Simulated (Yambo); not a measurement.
# Optical absorption of Si with and without excitons

Si (space group Fd3̄m, No. 227), a = 5.427 Å. Yambo solved the Bethe–Salpeter equation on PBE bands, whose empty ones were raised by 0.67 eV, with 3 filled and 4 empty bands. The dashed curve leaves the interaction of electron and hole out. All lines were widened by a Gaussian of 0.42 eV.

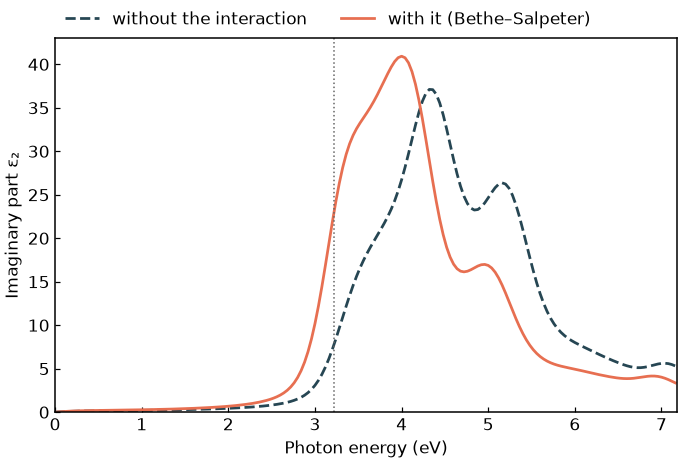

The dotted line marks the smallest vertical gap on the mesh, 3.22 eV. The interaction adds strength to the first part of the spectrum. The tallest peak lies at 4.0 eV with the interaction and at 4.3 eV without.

On a mesh of 12 × 12 × 12 k-points a binding energy isn't settled, but the trend is clear. All energies rest on the gap that was put in, which can be off by over 1 eV. Only the bands nearest the gap take part, so both curves lack strength, most of all at high energy.

The crystal structure behind this run, an ordinary form of Si, was measured under non-ambient conditions.

Unless a measurement is named, the values are calculated.

Measured cost: 9 min on 4 MPI ranks of Arm Neoverse V1, shared host (Yambo, BSE, from stored screening, PBE, Si, 2 atoms, k-mesh 12×12×12, cutoff 28 Ry, 4 empty bands). The earlier runs whose files it reads are not counted.
